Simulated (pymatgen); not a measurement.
# Which form of TiCrCuS₄?

TiCrCuS₄ is shown here in two structures: monoclinic P2/m with a = 5.855 Å, b = 3.456 Å, c = 5.902 Å and β = 92.6°, and monoclinic Cm with a = 12.898 Å, b = 3.461 Å, c = 5.936 Å and β = 117.3°; both cells were computed by DFT. Both X-ray powder patterns were calculated from the crystal structure from 1° to 17° for X-rays of 0.6199 Å (kinematic theory, neutral, spherical atoms, the atoms at rest). Lines under 2 % of the strongest are left out.

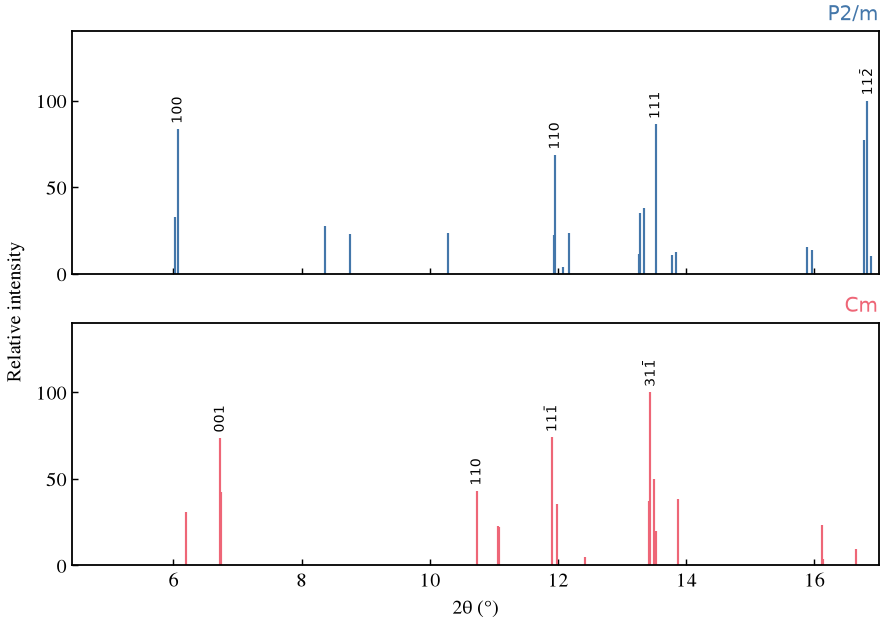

A line at 6.74° (74 %) points to Cm: P2/m has none within 0.6° of it. The P2/m form takes 17.0 Å³ an atom, the Cm form 16.8 Å³. The simulation doesn't tell which of the two is stable.

What the underlying runs cost (pymatgen, X-ray powder pattern, TiCrCuS4): 2 runs, 1.5 s each, on 1 thread of Arm Neoverse V1, shared host.
